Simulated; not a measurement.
**Si: the γ surface of a lattice plane**

Aim: map the energy of Si (P6_3/mmc, No. 194; 8 atoms in the cell) over two coordinates, and find its wells, ridges and stiffness.

Program: an electronic-structure code. Level of theory: DFT PBE, scalar-relativistic, plane waves, PAW. These are calculated values, not measurements.

### 1 The starting structure

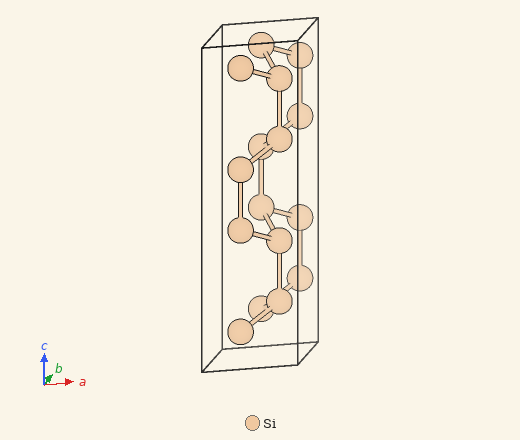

The starting structure, seen slightly off an axis (silicon light orange). 1×2×1 cells are drawn.

Structure file:

```cif
data_structure
_symmetry_space_group_name_H-M 'P 1'
_symmetry_Int_Tables_number 1
_cell_length_a 3.8511
_cell_length_b 3.8511
_cell_length_c 12.7294
_cell_angle_alpha 90.000
_cell_angle_beta 90.000
_cell_angle_gamma 60.000
_cell_volume 163.49
loop_
_atom_site_label
_atom_site_type_symbol
_atom_site_fract_x
_atom_site_fract_y
_atom_site_fract_z
_atom_site_occupancy
Si1 Si 0.33333 0.33333 0.90647 1
Si2 Si 0.33333 0.33333 0.40647 1
Si3 Si 0.66667 0.66667 0.15647 1
Si4 Si 0.66667 0.66667 0.65647 1
Si5 Si 0.33333 0.33333 0.09353 1
Si6 Si 0.33333 0.33333 0.59353 1
Si7 Si 0.66667 0.66667 0.34353 1
Si8 Si 0.66667 0.66667 0.84353 1
```

It goes back to an entry of the Materials Project, which need not be the stable form.

### 2 Reference run: the relaxed cell repeated 2 times

Input file input.yaml:

```yaml
crystal:
  lattice:
    - [-3.8510822046, 0.0, 0.0]
    - [-1.9255411023, -3.3351350213, 0.0]
    - [0.0, 0.0, 12.7293621948]
  atoms:
    - { symbol: Si, position: [0.3333333333, 0.3333333333, 0.0314660365] }
    - { symbol: Si, position: [0.3333333333, 0.3333333333, 0.5314660365] }
    - { symbol: Si, position: [0.6666666667, 0.6666666667, 0.2814660365] }
    - { symbol: Si, position: [0.6666666667, 0.6666666667, 0.7814660365] }
    - { symbol: Si, position: [0.3333333333, 0.3333333333, 0.2185339635] }
    - { symbol: Si, position: [0.3333333333, 0.3333333333, 0.7185339635] }
    - { symbol: Si, position: [0.6666666667, 0.6666666667, 0.4685339635] }
    - { symbol: Si, position: [0.6666666667, 0.6666666667, 0.9685339635] }
basis:
  ecutwfc: 420
kpoints:
  mp_grid: { grid: [10, 10, 3] }
hamiltonian:
  xc: pbe
  pseudopotentials: { kind: paw, paw: { folder: soft_1 } }
scf:
  occupations: { method: gaussian, width: 0.05 }
output:
  forces: true
  stress: true
  eigenvalues: true
  write_density: true
  write_potential: true
  elf: true
  volumetric_format: npy
```

Started as:

```
$ dft run input.yaml --threads 2 --pin off --max-ram 4096MiB --backend cpu --events-out ev --progress --plain --runs-dir out
```

Output:

```text
Warning: RAYON_NUM_THREADS=2 ignored (pool sized by the plan → 2); use --threads N
Engine: dft, aarch64-unknown-linux-gnu
Pseudopotentials: kind: paw
Pseudopotential: Si, paw, valence charge 4, recommended cutoff 420 eV (normal), <dir>
Functional definition: PBE
  parameter kappa = 0.804
  parameter beta = 0.06672455060314922
  exchange = pbe_x(kappa = kappa, mu = beta*pi^2/3)
  correlation = pbe_c(beta = beta)
Crystal: 8 atoms, lattice volume = 163.494 Å³
Basis set: ecut = 420 eV, 3187 PW (Γ), exchange–correlation on 54×54×180 points (8 copies of the dense FFT grid, shifted against one another)
Bands: 24, of which v1, the nominal top of the filled ones, is band 16 counted from 1 (15 counted from 0)
Symmetry: 48 space group operations
Space group: P63/mmc (ITA 194), of the structure as read, at distance tolerance 5.5e-5 Å
k-points: 28 of 300
Non-local potential: Si, projectors of the file, l = 0: 2, l = 1: 2, l = 2: 1
PAW form: soft (Blöchl's): semilocal exchange-correlation on the pseudo side does not see the compensation charge
PAW one-centre angular grid: Si, 110 points (default); XC on 64 Gauss nodes
Initial density: superposition of atomic densities (chi_scale 0.1, normalization cell)
Initial wavefunctions: pseudopotential atomic-orbital guess
Functional: x = pbe(κ = 0.804, μ = 0.2195149727645171), c = pbe(β = 0.06672455060314922)
SCF iter   1: F=—  HF=-5087.085587 eV  |F-HF|=—  |Δ(HF+E_count)|=         —  Δρ=4.51e-2  dr2=3.03e0  ethr=3.10e-3  ⟨swp⟩=8.9  Hψ=4361  notcnv=0  defer=1
preconditioner: auto → Resta (q_TF=auto, 2.079 Å⁻¹)  ε∞=5.3  [insulator: Δε(μ)=0.763 eV  Ē_g=7.935 eV  σ=0.050 eV  W_gap=1.00  n_scr=26 (ndim 8)  ℏωp=16.4 eV  f_vac=0.000  D(μ)=0.00/eV (n_scr^D=0)  ε∞_Penn≈5.3]
SCF iter   2: F=—  HF=-5086.626329 eV  |F-HF|=—  |Δ(HF+E_count)|=   4.59e-1  Δρ=2.61e-2  dr2=1.07e0  ethr=3.10e-3  ⟨swp⟩=1.1  Hψ=899  notcnv=0  defer=2
SCF iter   3: F=—  HF=-5086.392899 eV  |F-HF|=—  |Δ(HF+E_count)|=   2.33e-1  Δρ=2.27e-3  dr2=9.26e-3  ethr=3.10e-3  ⟨swp⟩=3.0  Hψ=1203  notcnv=0  defer=2
SCF iter   4: F=—  HF=-5086.403743 eV  |F-HF|=—  |Δ(HF+E_count)|=   1.08e-2  Δρ=4.23e-4  dr2=5.36e-4  ethr=2.89e-5  ⟨swp⟩=2.3  Hψ=1150  notcnv=0  defer=67
SCF iter   5: F=—  HF=-5086.404649 eV  |F-HF|=—  |Δ(HF+E_count)|=   9.07e-4  Δρ=8.12e-5  dr2=1.10e-5  ethr=1.68e-6  ⟨swp⟩=2.0  Hψ=1035  notcnv=0  defer=67
SCF iter   6: F=—  HF=-5086.404630 eV  |F-HF|=—  |Δ(HF+E_count)|=   1.88e-5  Δρ=1.17e-5  dr2=2.38e-7  ethr=3.45e-8  ⟨swp⟩=2.0  Hψ=1116  notcnv=0  defer=67
SCF iter   7: F=-5086.404631 eV  HF=-5086.404631 eV  |F-HF|=4.50e-9  |Δ(HF+E_count)|=   5.59e-7  Δρ=1.27e-6  dr2=2.02e-9  ethr=3.13e-10  ⟨swp⟩=17.5  Hψ=5914  notcnv=0
SCF 1 converged in 7 iterations: F = -5086.404631 eV  dr2 = 2.02e-9
SCF converged after 7 iterations
Free energy (F): -5086.404631 eV
Harris-Foulkes:  -5086.404631 eV  (|F-HF|=4.50e-9)
Internal energy: -5086.404631 eV  (E = F + TS)
E sigma→0 (E₀):  -5086.404631 eV
Fermi energy:    6.474512 eV
--- Per-component energies (eV) ---
  E_band       = 31.991337
  E_kinetic    = 322.676191
  E_local      = -203.080826  (includes V_loc(G=0)·N_el)
  E_nonlocal   = 181.417709
  E_hartree    = 61.844087
  E_xc         = -450.175840
  E_vxc        = -380.059594  (∫ρ·V_xc dr)
  E_paw        = -4092.427333  (= ΣΔE_a)
  E_vpaw       = -12.650811  (= ΣTr[D̂ρ^β])
  E_aug_tail   = 0.000302  (compensation charges beyond the density's cutoff)
  E_ewald      = -906.658921
  E_smearing   = -0.000000  (= −TS)
  E_closure    = 0.000000  (closes the sum)
  Σ components = -5086.404631   (vs F -5086.404631, Δ=0.00e0)
--- Forces (eV/Å), atoms counted from 1 ---
  atom   1  Si     0.00000000    -0.00000000     0.00047029
  atom   2  Si     0.00000000    -0.00000000     0.00047029
  atom   3  Si    -0.00000000     0.00000000     0.00047029
  atom   4  Si     0.00000000     0.00000000     0.00047029
  atom   5  Si     0.00000000    -0.00000000    -0.00047029
  atom   6  Si     0.00000000    -0.00000000    -0.00047029
  atom   7  Si    -0.00000000     0.00000000    -0.00047029
  atom   8  Si    -0.00000000     0.00000000    -0.00047029
  max |Σ_I F_I| component: 7.40e-17 eV/Å
--- Stress (GPa, compression-positive) ---
        0.008542       0.000000       0.000000
       -0.000000       0.008542       0.000000
        0.000000       0.000000       0.009854
  P = ⅓ Tr σ = 0.0090 GPa (0.090 kbar)
--- Band table (eV; the first three rows and the last of 28) ---
  k-point 0: bands = ["-5.8310", "-5.0541", "-5.0541", "-3.5870", "-0.8813", "2.0580", "2.0580", "4.7555", "4.7555", "5.3391", "5.3391", "5.3391", "5.3391", "5.9158", "6.2494", "6.2494", "7.2394", "8.0136", "8.0136", "8.2637", "8.2637", "8.5642", "9.2333", "9.2333"]
  k-point 1: bands = ["-5.7424", "-5.4797", "-4.4962", "-3.9018", "-0.3994", "0.6912", "3.5643", "4.8242", "4.8242", "5.0250", "5.0250", "5.0571", "5.7237", "5.7237", "6.0857", "6.0857", "7.3296", "7.5946", "8.4129", "8.4129", "8.5259", "8.7700", "8.7700", "8.8910"]
  k-point 2: bands = ["-5.7162", "-4.9402", "-4.9402", "-3.4696", "-0.8235", "2.0555", "2.0555", "3.8467", "4.5245", "4.5510", "4.5510", "5.1193", "5.1193", "5.3972", "5.7443", "6.0412", "7.7265", "8.4662", "8.4662", "8.5687", "8.6089", "8.6741", "9.3325", "9.3325"]
  k-point 27: bands = ["-3.0672", "-2.8629", "-2.3523", "-2.3121", "-1.1194", "-0.9231", "-0.5774", "-0.0970", "1.3449", "1.5849", "2.4286", "2.7613", "2.8830", "3.4197", "3.5655", "4.0817", "7.6267", "8.2096", "8.4994", "8.8997", "9.5632", "10.3193", "11.1140", "11.1208"]
```

It took 8.8 s on 2 threads of Arm Neoverse N1, shared host; peak memory 0.41 GiB.

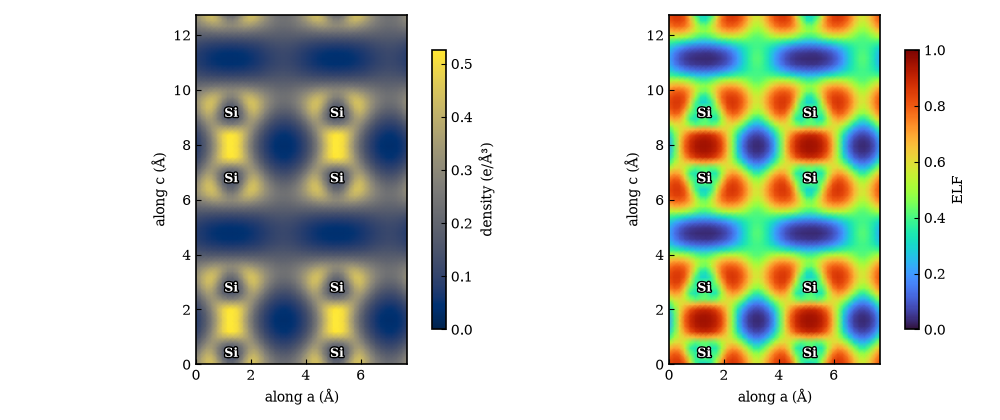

Density (left) and ELF (right) in a lattice plane of the grid's cell (edges 3.85 and 12.73 Å, at 0.333 of the third edge), which holds Si. Only atoms in the plane are labelled. Both are smooth fields of the valence electrons: close to the nuclei they are not physical.

The highest ELF values outside the cores: 0.95 on the Si–Si line, 1.2 Å from Si.

### 3 The grid

Gamma surface: rigid slide across a plane, one fault a cell; the plane is (0 0 1) of the conventional cell.

The axes are (1) slide along a1: 12 values from 0.000 to 0.917, periodic; (2) slide along a2: 12 values from 0.000 to 0.917, periodic.

Nothing else is relaxed (rigid halves, spacing across the cut fixed). Energies count from the perfect crystal. Points are written as (first, second).

The two vectors of the plane (Å): (-3.851, 0.000, 0.000); (-1.926, -3.335, 0.000).

Of the runs on the grid, 7 are shown in the steps below; the others differ only in the two coordinates.

### 4 Point (2/12, 4/12) of the map's two axes

Input file input.yaml:

```yaml
crystal:
  lattice:
    - [-3.8510822046, 0.0, 0.0]
    - [-1.9255411023, -3.3351350213, 0.0]
    - [-1.2836940682, -1.1117116738, 12.7293621948]
  atoms:
    - { symbol: Si, position: [0.1822556606, 0.0311779878, 0.9064660365] }
    - { symbol: Si, position: [0.2655889939, 0.1978446545, 0.4064660365] }
    - { symbol: Si, position: [0.6405889939, 0.6145113212, 0.1564660365] }
    - { symbol: Si, position: [0.5572556606, 0.4478446545, 0.6564660365] }
    - { symbol: Si, position: [0.3177443394, 0.3021553455, 0.0935339635] }
    - { symbol: Si, position: [0.2344110061, 0.1354886788, 0.5935339635] }
    - { symbol: Si, position: [0.6094110061, 0.5521553455, 0.3435339635] }
    - { symbol: Si, position: [0.5260776727, 0.3854886788, 0.8435339635] }
basis:
  ecutwfc: 420
kpoints:
  mp_grid: { grid: [10, 10, 3] }
hamiltonian:
  xc: pbe
  pseudopotentials: { kind: paw, paw: { folder: soft_1 } }
scf:
  occupations: { method: gaussian, width: 0.05 }
output:
  forces: true
  stress: true
  eigenvalues: true
```

Started as:

```
$ dft run input.yaml --threads 2 --pin off --max-ram 4096MiB --backend cpu --events-out ev --progress --plain --runs-dir out
```

Output (excerpt; [...] marks lines left out):

```text
Warning: RAYON_NUM_THREADS=2 ignored (pool sized by the plan → 2); use --threads N
[...]
[... 3 set-up lines as earlier in the session ...]
[...]
Crystal: 8 atoms, lattice volume = 163.494 Å³
Basis set: ecut = 420 eV, 3209 PW (Γ), exchange–correlation on 54×54×180 points (8 copies of the dense FFT grid, shifted against one another)
[...]
  atom   5  Si     0.82451794     0.51201624    -0.51885267
  atom   6  Si    -0.01251435    -0.00084157     0.04422271
  atom   7  Si     0.00960339     0.08583538     0.10421934
  atom   8  Si    -0.00657470     0.02245744     0.04050462
[...]
--- Stress (GPa, compression-positive) ---
       -1.325380      -1.248563       2.303816
       -1.248563      -1.251069       1.906882
        2.303816       1.906882       0.119843
  P = ⅓ Tr σ = -0.8189 GPa (-8.189 kbar)
--- Band table (eV; the first three rows and the last of 152) ---
[... band rows left out ...]
[...]
```

Wall time 55 s (2 threads of Arm Neoverse N1, shared host); peak memory 0.7 GiB.

Energy on the map's scale: 1.64 J/m².

### 5 Changed: xc pbesol

Edit input.yaml of step 4 so:

```diff
@@ -19,3 +19,3 @@
 hamiltonian:
-  xc: pbe
+  xc: pbesol
   pseudopotentials: { kind: paw, paw: { folder: soft_1 } }
@@ -25,3 +25,3 @@
   forces: true
+  eigenvalues: true
   stress: true
-  eigenvalues: true
```

Started as:

```
$ dft run input.yaml --threads 2 --pin off --max-ram 4096MiB --backend cpu --events-out ev --progress --plain --runs-dir out
```

Output (excerpt; [...] marks lines left out):

```text
Warning: <dir> the record states the generating functional pbe (its physics header spells it `PBE`), which answers neither for hamiltonian.xc's functional nor for the pbesol family's — results may be inconsistent (PPs are generated against a specific XC)
Warning: RAYON_NUM_THREADS=2 ignored (pool sized by the plan → 2); use --threads N
[...]
[... 2 set-up lines as earlier in the session ...]
Functional definition: PBEsol
[...]
Crystal: 8 atoms, lattice volume = 163.494 Å³
[...]
  atom   3  Si    -0.11972525    -0.04365606    -0.02454886
  atom   4  Si    -0.13363132    -0.04885643    -0.20134084
  atom   5  Si     0.79077576     0.48674284    -0.53723717
  atom   6  Si    -0.01380319    -0.00261922     0.04420582
  atom   7  Si     0.00731091     0.08141218     0.10149271
  atom   8  Si    -0.00865099     0.01757827     0.04315785
[...]
--- Stress (GPa, compression-positive) ---
       -3.145707      -1.214830       2.237464
       -1.214830      -3.091533       1.836009
        2.237464       1.836009      -1.716395
  P = ⅓ Tr σ = -2.6512 GPa (-26.512 kbar)
--- Band table (eV; the first three rows and the last of 152) ---
[... band rows left out ...]
[...]
```

It took 54 s on 2 threads of Arm Neoverse N1, shared host; peak memory 0.69 GiB.

```
    run     ending   energy change  pressure (GPa)  gap (eV)  force (eV/Å)  cycles  time
 step 4  converged               -            -0.8      0.00          1.10       9  55 s
variant  converged  not comparable            -2.7      0.00          1.07       9  54 s
```

A change of functional puts the total energy on another scale; the pressure goes from -0.8 to -2.7 GPa and the largest force goes from 1.10 to 1.07 eV/Å. At this fixed cell a lower pressure means that this functional prefers a smaller volume than the reference.

### 6 Point (2/12, 2/12) of the map's two axes

Input file input.yaml:

```yaml
crystal:
  lattice:
    - [-3.8510822046, 0.0, 0.0]
    - [-1.9255411023, -3.3351350213, 0.0]
    - [-0.9627705512, -0.5558558369, 12.7293621948]
  atoms:
    - { symbol: Si, position: [0.1822556606, 0.1822556606, 0.9064660365] }
    - { symbol: Si, position: [0.2655889939, 0.2655889939, 0.4064660365] }
    - { symbol: Si, position: [0.6405889939, 0.6405889939, 0.1564660365] }
    - { symbol: Si, position: [0.5572556606, 0.5572556606, 0.6564660365] }
    - { symbol: Si, position: [0.3177443394, 0.3177443394, 0.0935339635] }
    - { symbol: Si, position: [0.2344110061, 0.2344110061, 0.5935339635] }
    - { symbol: Si, position: [0.6094110061, 0.6094110061, 0.3435339635] }
    - { symbol: Si, position: [0.5260776727, 0.5260776728, 0.8435339635] }
basis:
  ecutwfc: 420
kpoints:
  mp_grid: { grid: [10, 10, 3] }
hamiltonian:
  xc: pbe
  pseudopotentials: { kind: paw, paw: { folder: soft_1 } }
scf:
  occupations: { method: gaussian, width: 0.05 }
output:
  forces: true
  stress: true
  eigenvalues: true
```

Started as:

```
$ dft run input.yaml --threads 2 --pin off --max-ram 4096MiB --backend cpu --events-out ev --progress --plain --runs-dir out
```

Output (excerpt; [...] marks lines left out):

```text
[...]
SCF converged after 8 iterations
Free energy (F): -5085.767614 eV
[...]
E sigma→0 (E₀):  -5085.767463 eV
Entropy (-TS):   -0.000303 eV (-0.038 meV/atom)
Fermi energy:    6.270668 eV
[...]
--- Forces (eV/Å), atoms counted from 1 ---
  atom   1  Si    -0.85635949    -0.49441938     0.70708960
  atom   2  Si    -0.00965521    -0.00557444    -0.00201838
  atom   3  Si    -0.17456187    -0.10078334    -0.02044125
[...]
  atom   6  Si     0.01508157     0.00870735     0.00623424
  atom   7  Si     0.10359227     0.05980902     0.05055121
  atom   8  Si     0.04637129     0.02677247     0.01726244
[...]
--- Stress (GPa, compression-positive) ---
       -1.012391      -0.751315       3.265295
       -0.751315      -0.144847       1.885219
        3.265295       1.885219      -1.016892
  P = ⅓ Tr σ = -0.7247 GPa (-7.247 kbar)
--- Band table (eV; the first three rows and the last of 86) ---
[... band rows left out ...]
[...]
```

Run time: 29 s. Hardware: 2 threads of Arm Neoverse N1, shared host; peak memory 0.52 GiB.

On the map this point reads 0.79 J/m².

### 7 The run at (4/12, 4/12) of the map's two axes

Input file input.yaml:

```yaml
crystal:
  lattice:
    - [-3.8510822046, 0.0, 0.0]
    - [-1.9255411023, -3.3351350213, 0.0]
    - [-1.9255411023, -1.1117116738, 12.7293621948]
  atoms:
    - { symbol: Si, position: [0.0311779878, 0.0311779878, 0.9064660365] }
    - { symbol: Si, position: [0.1978446545, 0.1978446545, 0.4064660365] }
    - { symbol: Si, position: [0.6145113212, 0.6145113212, 0.1564660365] }
    - { symbol: Si, position: [0.4478446545, 0.4478446545, 0.6564660365] }
    - { symbol: Si, position: [0.3021553455, 0.3021553455, 0.0935339635] }
    - { symbol: Si, position: [0.1354886788, 0.1354886788, 0.5935339635] }
    - { symbol: Si, position: [0.5521553455, 0.5521553455, 0.3435339635] }
    - { symbol: Si, position: [0.3854886788, 0.3854886788, 0.8435339635] }
basis:
  ecutwfc: 420
kpoints:
  mp_grid: { grid: [10, 10, 3] }
hamiltonian:
  xc: pbe
  pseudopotentials: { kind: paw, paw: { folder: soft_1 } }
scf:
  occupations: { method: gaussian, width: 0.05 }
output:
  forces: true
  stress: true
  eigenvalues: true
  write_density: true
  write_potential: true
  elf: true
  volumetric_format: npy
```

Started as:

```
$ dft run input.yaml --threads 2 --pin off --max-ram 4096MiB --backend cpu --events-out ev --progress --plain --runs-dir out
```

Output (excerpt; [...] marks lines left out):

```text
[...]
SCF converged after 9 iterations
Free energy (F): -5084.822922 eV
[...]
E sigma→0 (E₀):  -5084.821286 eV
Entropy (-TS):   -0.003273 eV (-0.409 meV/atom)
Fermi energy:    5.897539 eV
[...]
--- Forces (eV/Å), atoms counted from 1 ---
  atom   1  Si    -0.00293932    -0.00169702     0.47047988
  atom   2  Si    -0.00158702    -0.00091627    -0.00940928
  atom   3  Si    -0.00221485    -0.00127874    -0.05081262
[...]
  atom   6  Si    -0.00129007    -0.00074482     0.04346508
  atom   7  Si     0.00172645     0.00099677     0.05701827
  atom   8  Si     0.00276746     0.00159780     0.07343462
[...]
--- Stress (GPa, compression-positive) ---
       -1.483850      -0.000839      -0.004102
       -0.000839      -1.482881      -0.002368
       -0.004102      -0.002368       0.500574
  P = ⅓ Tr σ = -0.8221 GPa (-8.221 kbar)
--- Band table (eV; the first three rows and the last of 86) ---
[... band rows left out ...]
[...]
```

Wall time 43 s (2 threads of Arm Neoverse N1, shared host); peak memory 0.54 GiB.

The maps below are laid out on this run's own conventional cell (a, b, c = 3.851, 3.851, 38.188 Å).

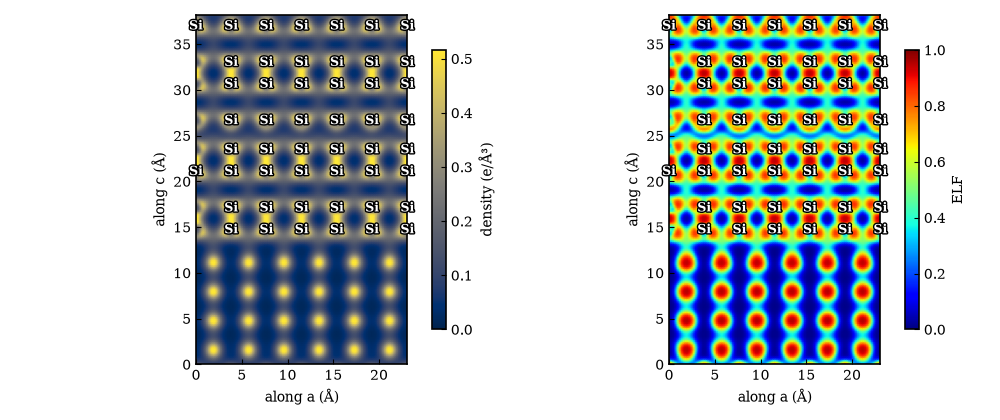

Density (left) and ELF (right) in a lattice plane of the grid's cell (edges 3.85 and 38.19 Å, at 0.000 of the third edge), which holds Si. Only atoms in the plane are labelled. Both are smooth fields of the valence electrons: close to the nuclei they are not physical.

The highest ELF values outside the cores: 0.95 on the Si–Si line, 1.2 Å from Si; 0.86 beside Si, off the lines to its neighbours, 1.0 Å from Si; 0.77 in the shell around Si, 0.9 Å from Si.

Energy on the map's scale: 1.97 J/m².

### 8 Point (2/12, 3/12) of the map's two axes

Input file input.yaml:

```yaml
crystal:
  lattice:
    - [-3.8510822046, 0.0, 0.0]
    - [-1.9255411023, -3.3351350213, 0.0]
    - [-1.1232323097, -0.8337837553, 12.7293621948]
  atoms:
    - { symbol: Si, position: [0.1822556606, 0.1067168242, 0.9064660365] }
    - { symbol: Si, position: [0.2655889939, 0.2317168242, 0.4064660365] }
    - { symbol: Si, position: [0.6405889939, 0.6275501575, 0.1564660365] }
    - { symbol: Si, position: [0.5572556606, 0.5025501575, 0.6564660365] }
    - { symbol: Si, position: [0.3177443394, 0.3099498425, 0.0935339635] }
    - { symbol: Si, position: [0.2344110061, 0.1849498425, 0.5935339635] }
    - { symbol: Si, position: [0.6094110061, 0.5807831758, 0.3435339635] }
    - { symbol: Si, position: [0.5260776727, 0.4557831758, 0.8435339635] }
basis:
  ecutwfc: 420
kpoints:
  mp_grid: { grid: [10, 10, 3] }
hamiltonian:
  xc: pbe
  pseudopotentials: { kind: paw, paw: { folder: soft_1 } }
scf:
  occupations: { method: gaussian, width: 0.05 }
output:
  forces: true
  stress: true
  eigenvalues: true
```

Started as:

```
$ dft run input.yaml --threads 2 --pin off --max-ram 4096MiB --backend cpu --events-out ev --progress --plain --runs-dir out
```

Output (excerpt; [...] marks lines left out):

```text
[...]
SCF converged after 9 iterations
Free energy (F): -5085.421012 eV
[...]
E sigma→0 (E₀):  -5085.420782 eV
Entropy (-TS):   -0.000459 eV (-0.057 meV/atom)
Fermi energy:    6.168138 eV
[...]
--- Forces (eV/Å), atoms counted from 1 ---
  atom   1  Si    -0.78292657    -0.63673874     0.69391439
  atom   2  Si     0.00275728    -0.00197770    -0.02849913
  atom   3  Si    -0.17153610    -0.09367302    -0.04068186
[...]
  atom   6  Si     0.00766517     0.00587636     0.04094146
  atom   7  Si     0.05804580     0.07903971     0.09545763
  atom   8  Si     0.00340756     0.02909587     0.04848254
[...]
--- Stress (GPa, compression-positive) ---
       -1.260094      -1.112774       3.118134
       -1.112774      -0.567865       2.353361
        3.118134       2.353361      -0.614604
  P = ⅓ Tr σ = -0.8142 GPa (-8.142 kbar)
--- Band table (eV; the first three rows and the last of 152) ---
[... band rows left out ...]
[...]
```

It took 54 s on 2 threads of Arm Neoverse N1, shared host; peak memory 0.69 GiB.

Energy on the map's scale: 1.23 J/m².

(Part 1 of 2 ends here.)
